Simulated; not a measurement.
# Birefringence of LiTaO₃

LiTaO₃ (space group R3c, No. 161); a = 5.154 Å and c = 13.783 Å. The response was computed with PBE, for independent particles, on a mesh of 6 × 6 × 6 k-points with the bands interpolated in between.

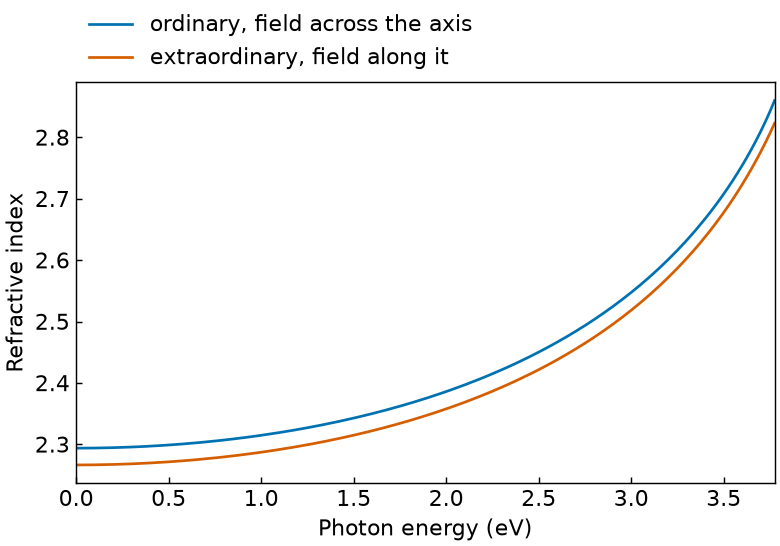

| photon energy (eV) | ordinary | extraordinary | difference |
| --- | --- | --- | --- |
| 0 | 2.294 | 2.266 | −0.028 |
| 1 | 2.315 | 2.287 | −0.028 |
| 2 | 2.386 | 2.358 | −0.028 |
| 3 | 2.547 | 2.518 | −0.029 |

In this calculation the crystal is optically negative below the gap: light polarised along the optic axis sees the lower index, and the difference far below the gap is −0.028. At 3.7 eV, just below the smallest vertical gap of 3.93 eV, it is −0.033. The run leaves out local fields, which act differently on the two directions, so the difference may come out otherwise with them.

Excitons, which would raise the index near the gap, are left out. Since PBE tends to underestimate gaps, a measured index is probably lower. Spin–orbit coupling, sizeable for Ta, isn't included.

Cost of the run (SCF, optical response and bands, PBE, LiTaO3, 10 atoms, k-mesh 5×5×5, cutoff 420 eV, dense mesh 6×6×6): 42 s of wall time on 8 threads of Arm Neoverse N1, shared host.
